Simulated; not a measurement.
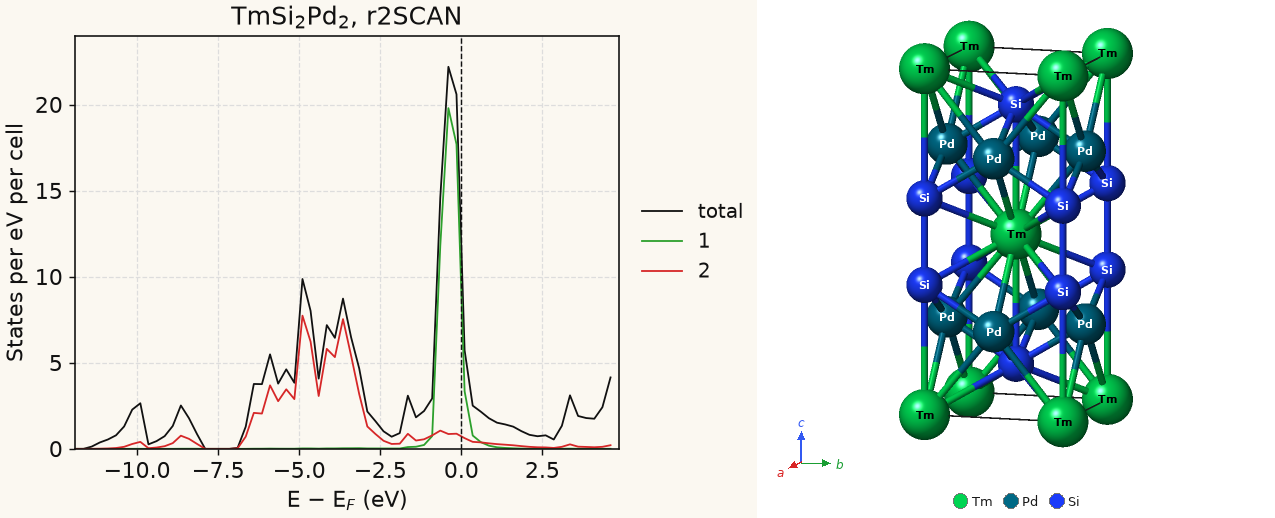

Density of states, beside the structure. Energies are counted from the Fermi level. The partial curves are projected on Löwdin-orthogonalised atomic shells.

The material is TmSi₂Pd₂, space group I4/mmm, 5 atoms in the cell, a database entry, rescaled.

Computed with an electronic-structure code: DFT with r2SCAN, PAW plane waves, no spin polarisation, 6×6×6 k mesh, Fermi-Dirac smearing of 0.055 eV.

Assign each number in the legend. The candidates: Pd 4d, Tm 4f.

1 is Tm 4f; 2 is Pd 4d.

What is the density of states at the Fermi level?

It is a metal. The density of states at the Fermi level isn't well fixed here: it changes fast, and within 0.3 eV it runs from 3.2 to 22 per eV and cell.

The open f shell carries no moment in this run, so this isn't likely the ground state. This magnetic state lies 221 meV an atom above the lowest one found. The atoms aren't at rest in this cell (largest force 1.4 eV/Å), so the relaxed material can differ. The cell is at 9 GPa in this functional. Spin-orbit coupling is left out, which matters for Tm.

Cost: the run behind this (5 atoms in its input) needed 5.9 min (wall time) on one thread (processor not recorded). The program was a development build.
